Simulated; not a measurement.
**Run report: C₂H₇AlOS, geometry relaxation (part 1 of 2)**

System: C₂H₇AlOS.
Method: RKS PBE0-D4/def2-TZVP.

The geometry is a transition state displaced along its imaginary mode. The reaction was set up to form O2–H5 and to break Al1–O2 and S4–H5 (atoms counted from 1 in the order of the input); sticks are drawn by distance alone. Figures and captions count atoms from 1; the log counts them from 0 in places.

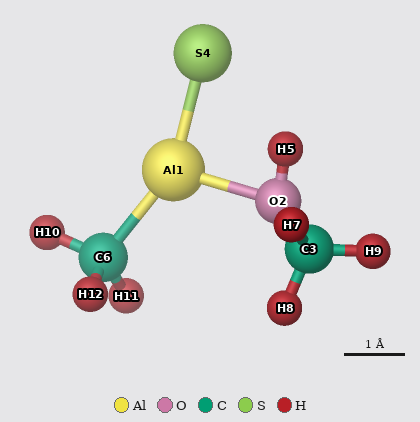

**Figure 1.** The starting structure (ball-and-stick view, seen at a tilt; atoms are numbered from 1 in the order of the input). Sticks mark near contacts.

Input
```yaml
crystal:
  periodic: [false, false, false]
  atoms:
    - {symbol: Al, position_ang: [-1.225398, -0.022209, 0.377966]}
    - {symbol: O, position_ang: [0.036439, 0.791374, -0.846650]}
    - {symbol: C, position_ang: [1.448550, 1.065977, -0.818362]}
    - {symbol: S, position_ang: [-2.337190, 1.699247, 0.399101]}
    - {symbol: H, position_ang: [-0.445268, 1.545824, -0.718917]}
    - {symbol: C, position_ang: [-0.768698, -1.832130, 0.913801]}
    - {symbol: H, position_ang: [1.683651, 1.726920, 0.028892]}
    - {symbol: H, position_ang: [1.967152, 0.115848, -0.684898]}
    - {symbol: H, position_ang: [1.740713, 1.519171, -1.753927]}
    - {symbol: H, position_ang: [-1.571448, -2.197308, 1.565453]}
    - {symbol: H, position_ang: [-0.693718, -2.515903, 0.060441]}
    - {symbol: H, position_ang: [0.165114, -1.896811, 1.477200]}
basis:
  gaussian: {orbitals: def2-TZVP}
hamiltonian: {xc: pbe0, dispersion: d4}
relax: {f_tol: 0.005, max_steps: 200}
```

Launched with:
```bash
dft run in.yaml --threads 8 --pin off --events-out ev --progress --plain --max-ram 19148MiB
```

Output
```
Functional definition: PBE0
  name "PBE0"
  cite "Adamo & Barone, J. Chem. Phys. 110, 6158 (1999) doi:10.1063/1.478522"
  cite "Perdew, Burke & Ernzerhof, Phys. Rev. Lett. 77, 3865 (1996) doi:10.1103/PhysRevLett.77.3865"
  parent pbe
  parameter a = 0.25
  parameter kappa = 0.804
  parameter beta = 0.06672455060314922
  exchange = (1 - a)*pbe_x(kappa = kappa, mu = beta*pi^2/3) + a*exact_x
  correlation = pbe_c(beta = beta)
1369 factors; their error is unknown
mean field evaluation 1: about -21649.3328 eV, gradient 6.8e1 eV
mean field evaluation 2: about -21646.4816 eV, gradient 7.5e1 eV
mean field evaluation 4: about -21659.1714 eV, gradient 3.5e0 eV
mean field evaluation 8: about -21659.1944 eV, gradient 4.8e-2 eV
mean field evaluation 16: about -21659.2223 eV, gradient 1.2e-4 eV
mean field -21659.22228260 eV, -795.9617377374 hartree, gradient 1.6e-5 eV, S^2 0.000000; 0 other end points of the search recorded, 0 dependent functions left out
the calculation of the forces begins
reference -21659.22231633 eV, -795.9617389770 hartree; 28, 28 occupied and 181, 181 virtual orbitals, 1369 factors
relax step   1: F+E_penalty+E_count = -21659.42272751 eV  Δ(F+E_penalty+E_count) = +0.000e0 eV  max|allowed force component| = 4.407e0 eV/Å  Δτ_max = 0.0000 Å  (29 SCF iters, accepted)
these checks for a lower state are left out or cut short: starts, cluster_reference, orbital_swaps, neighbouring_geometries, increment
1369 factors; their error is unknown
mean field -21659.49004818 eV, -795.9715779411 hartree, gradient 7.5e-6 eV, S^2 0.000000; 0 other end points of the search recorded, 0 dependent functions left out
[... from here on the field's lines of each further geometry are left out, up to the last ...]
relax step   2: F+E_penalty+E_count = -21659.68951408 eV  Δ(F+E_penalty+E_count) = -2.668e-1 eV  max|allowed force component| = 5.855e-1 eV/Å  Δτ_max = 0.1937 Å  (32 SCF iters, accepted)
relax step   3: F+E_penalty+E_count = -21659.71177635 eV  Δ(F+E_penalty+E_count) = -2.226e-2 eV  max|allowed force component| = 1.003e-1 eV/Å  Δτ_max = 0.0707 Å  (32 SCF iters, accepted)
relax step   4: F+E_penalty+E_count = -21659.71642350 eV  Δ(F+E_penalty+E_count) = -4.647e-3 eV  max|allowed force component| = 1.300e-1 eV/Å  Δτ_max = 0.0603 Å  (31 SCF iters, accepted)
relax step   5: F+E_penalty+E_count = -21659.71322622 eV  Δ(F+E_penalty+E_count) = +3.197e-3 eV  max|allowed force component| = 1.618e-1 eV/Å  Δτ_max = 0.0739 Å  (31 SCF iters, rejected (line search))
relax step   6: F+E_penalty+E_count = -21659.71892789 eV  Δ(F+E_penalty+E_count) = -2.504e-3 eV  max|allowed force component| = 3.582e-2 eV/Å  Δτ_max = 0.0354 Å  (32 SCF iters, accepted)
relax step   7: F+E_penalty+E_count = -21659.72055242 eV  Δ(F+E_penalty+E_count) = -1.625e-3 eV  max|allowed force component| = 3.595e-2 eV/Å  Δτ_max = 0.0705 Å  (31 SCF iters, accepted)
relax step   8: F+E_penalty+E_count = -21659.72102611 eV  Δ(F+E_penalty+E_count) = -4.737e-4 eV  max|allowed force component| = 4.349e-2 eV/Å  Δτ_max = 0.0231 Å  (32 SCF iters, accepted)
relax step   9: F+E_penalty+E_count = -21659.72149304 eV  Δ(F+E_penalty+E_count) = -4.669e-4 eV  max|allowed force component| = 2.926e-2 eV/Å  Δτ_max = 0.0290 Å  (32 SCF iters, accepted)
relax step  10: F+E_penalty+E_count = -21659.72154681 eV  Δ(F+E_penalty+E_count) = -5.377e-5 eV  max|allowed force component| = 4.145e-2 eV/Å  Δτ_max = 0.0206 Å  (32 SCF iters, accepted)
relax step  11: F+E_penalty+E_count = -21659.72166150 eV  Δ(F+E_penalty+E_count) = -1.147e-4 eV  max|allowed force component| = 1.570e-2 eV/Å  Δτ_max = 0.0071 Å  (33 SCF iters, accepted)
relax step  12: F+E_penalty+E_count = -21659.72170556 eV  Δ(F+E_penalty+E_count) = -4.405e-5 eV  max|allowed force component| = 1.464e-2 eV/Å  Δτ_max = 0.0057 Å  (33 SCF iters, accepted)
relax step  13: F+E_penalty+E_count = -21659.72174182 eV  Δ(F+E_penalty+E_count) = -3.626e-5 eV  max|allowed force component| = 1.170e-2 eV/Å  Δτ_max = 0.0082 Å  (32 SCF iters, accepted)
the calculation of the forces begins
reference -21659.51841807 eV, -795.9726205150 hartree; 28, 28 occupied and 181, 181 virtual orbitals, 1369 factors
relax step  14: F+E_penalty+E_count = -21659.72176235 eV  Δ(F+E_penalty+E_count) = -2.053e-5 eV  max|allowed force component| = 3.368e-3 eV/Å  Δτ_max = 0.0107 Å  (32 SCF iters, accepted)
1369 factors; their error is unknown
mean field evaluation 128: about -21659.5184 eV, gradient 7.2e-3 eV
```

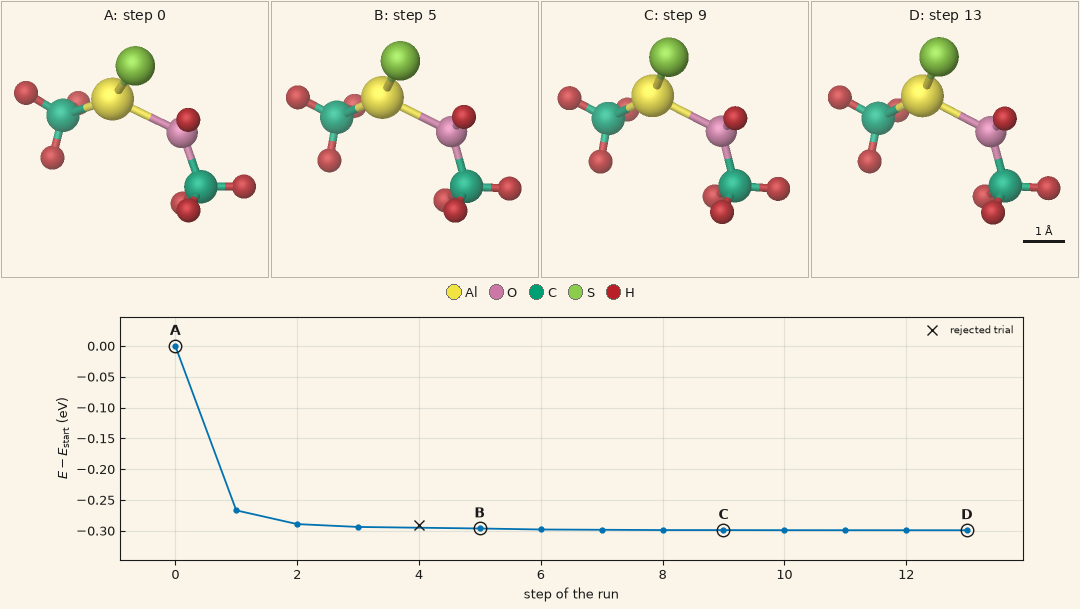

**Figure 2.** Frames of the relaxation (ball-and-stick view, seen at a tilt) above the curves, on which the letters mark them (the first geometry is step 0 here and step 1 in the log).

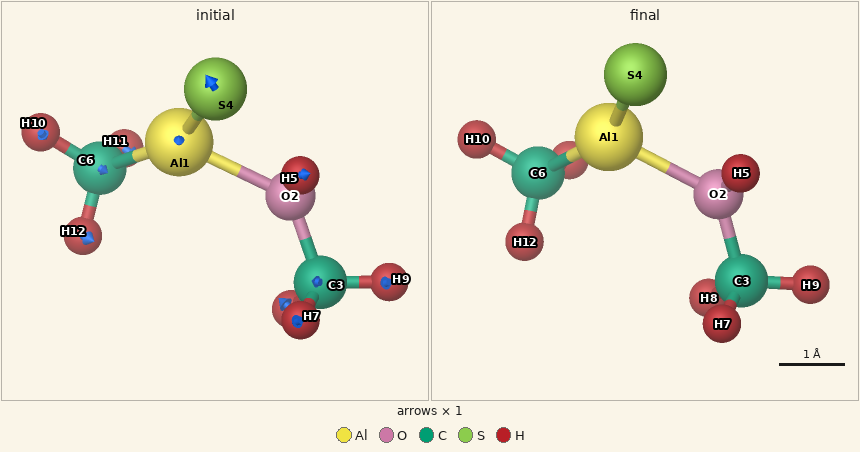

**Figure 3.** Before (left) and after (right) the relaxation, at one scale (ball-and-stick view, seen at a tilt). The blue arrows give the displacements, at true length. The largest move after the best rigid fit is that of H11, 0.31 Å. By element the largest moves are H 0.31 Å, S 0.28 Å, C 0.17 Å, Al 0.14 Å, O 0.08 Å. Distances before and after: O2–H5 0.904 → 0.984 Å, C3–H9 1.080 → 1.090 Å, C3–H7 1.100 → 1.091 Å, O2–C3 1.439 → 1.432 Å. Among the angles that change: O2–Al1–C6 114.4° → 106.2°, Al1–O2–H5 85.1° → 93.2°, O2–Al1–S4 90.4° → 98.1°. Over 13 geometry steps the energy falls by 0.299 eV. Largest force component: 4.4 eV/Å at the start, 0.0034 eV/Å at the end. The line search rejected the trial step at point 4 (counted from 0) and went back. (Atoms are counted from 1 in the order of the input.)

```
mean field -21659.51838481 eV, -795.9726192928 hartree, gradient 2.2e-5 eV, S^2 0.000000; 1 other end points of the search recorded, 0 dependent functions left out
the calculation of the forces begins
reference -21659.51841807 eV, -795.9726205150 hartree; 28, 28 occupied and 181, 181 virtual orbitals, 1369 factors
Total energy: -21659.72179561 eV, -795.9800945018 hartree
Atom 0 at    -1.331182     0.066177     0.405020 Å, force    -0.002860     0.000231    -0.001237 eV/Å
Atom 1 at    -0.012465     0.830906    -0.799574 Å, force     0.003368    -0.000062    -0.000404 eV/Å
Atom 2 at     1.417021     0.905881    -0.759396 Å, force    -0.000850     0.000771     0.001354 eV/Å
Atom 3 at    -2.606142     1.661248     0.484490 Å, force     0.002324    -0.001758     0.000488 eV/Å
Atom 4 at    -0.462180     1.706205    -0.824476 Å, force    -0.000472     0.001486    -0.000504 eV/Å
Atom 5 at    -0.680193    -1.704443     0.866371 Å, force     0.000424    -0.002452    -0.000155 eV/Å
Atom 6 at     1.746372     1.521092     0.079776 Å, force    -0.000610    -0.000662    -0.001568 eV/Å
Atom 7 at     1.785792    -0.110649    -0.639814 Å, force    -0.000661    -0.000248     0.000499 eV/Å
Atom 8 at     1.784266     1.319225    -1.698280 Å, force    -0.001484    -0.000803     0.001055 eV/Å
Atom 9 at    -1.407360    -2.241074     1.479298 Å, force     0.001756     0.001972    -0.001333 eV/Å
Atom 10 at    -0.487422    -2.303876    -0.028342 Å, force    -0.000304     0.002378     0.002341 eV/Å
Atom 11 at     0.253390    -1.650691     1.435026 Å, force    -0.000631    -0.000853    -0.000535 eV/Å
Dipole moment:     1.388203    -0.474538    -0.379536 e Å
```

Trajectory as extended XYZ (Å, eV, eV/Å), 14 frames, from step=1 to step=14
```
12
Properties=species:S:1:pos:R:3:forces:R:3 step=1 energy=-21659.42273
Al   -1.2254   -0.0222    0.3780   -0.1026  -0.0588   0.1174
O     0.0364    0.7914   -0.8467    3.2841  -4.2224  -0.7079
C     1.4486    1.0660   -0.8184   -0.0635  -0.3016   0.5986
S    -2.3372    1.6992    0.3991   -0.4021   0.0147   0.2968
H    -0.4453    1.5458   -0.7189   -2.6875   4.4065   0.3240
C    -0.7687   -1.8321    0.9138   -0.1273  -0.0564  -0.0474
H     1.6837    1.7269    0.0289   -0.0626  -0.1216  -0.2500
H     1.9672    0.1158   -0.6849   -0.0399   0.0723  -0.0630
H     1.7407    1.5192   -1.7539    0.0835   0.1490  -0.2582
H    -1.5714   -2.1973    1.5655    0.0927  -0.0092  -0.0624
H    -0.6937   -2.5159    0.0604   -0.0038   0.0775   0.0624
H     0.1651   -1.8968    1.4772    0.0289   0.0501  -0.0104
12
Properties=species:S:1:pos:R:3:forces:R:3 step=2 energy=-21659.68951
Al   -1.2581    0.0188    0.3963   -0.1725   0.1397   0.1823
O     0.0591    0.7503   -0.8443    0.1748  -0.3885   0.0448
C     1.4679    1.0215   -0.7899   -0.0113  -0.0056   0.2440
S    -2.4703    1.6816    0.5387    0.3071  -0.3079  -0.1300
H    -0.4705    1.5726   -0.8350   -0.2664   0.5855  -0.1077
C    -0.7604   -1.7929    0.8856   -0.0640  -0.0565   0.0231
H     1.6770    1.7469    0.0064    0.0030  -0.1334  -0.1543
H     1.9815    0.0820   -0.5789   -0.0883   0.0818  -0.0427
H     1.7876    1.4115   -1.7551    0.0368  -0.0007   0.0033
H    -1.5211   -2.2057    1.5585    0.0963   0.0301  -0.0727
H    -0.6941   -2.4492    0.0119   -0.0005   0.0320   0.0239
H     0.2013   -1.8374    1.4060   -0.0151   0.0234  -0.0141
12
Properties=species:S:1:pos:R:3:forces:R:3 step=3 energy=-21659.71178
Al   -1.2654    0.0237    0.4065    0.0540   0.0016   0.0033
O     0.0325    0.7752   -0.8419    0.0390   0.1003  -0.0037
C     1.4486    1.0001   -0.7766   -0.0455  -0.0509   0.0495
S    -2.4582    1.6814    0.5103   -0.0520   0.0394  -0.0099
H    -0.4830    1.6241   -0.8470   -0.0087  -0.0872   0.0133
C    -0.7426   -1.7836    0.8821   -0.0046  -0.0143   0.0164
H     1.6825    1.7096    0.0215   -0.0001  -0.0483  -0.0418
H     1.9242    0.0413   -0.5720   -0.0325   0.0432  -0.0236
H     1.7917    1.3846   -1.7374    0.0143  -0.0168   0.0299
H    -1.4896   -2.2192    1.5521    0.0474   0.0111  -0.0308
H    -0.6619   -2.4294    0.0029   -0.0009   0.0185   0.0029
H     0.2213   -1.8077    1.3996   -0.0105   0.0036  -0.0055
```

The PBE0-D4/def2-TZVP run behind this (12 atoms in its input) took 27 s of wall time on 8 threads of virtual AMD Turin. The host was shared, so the time is rough. The program was a development build.
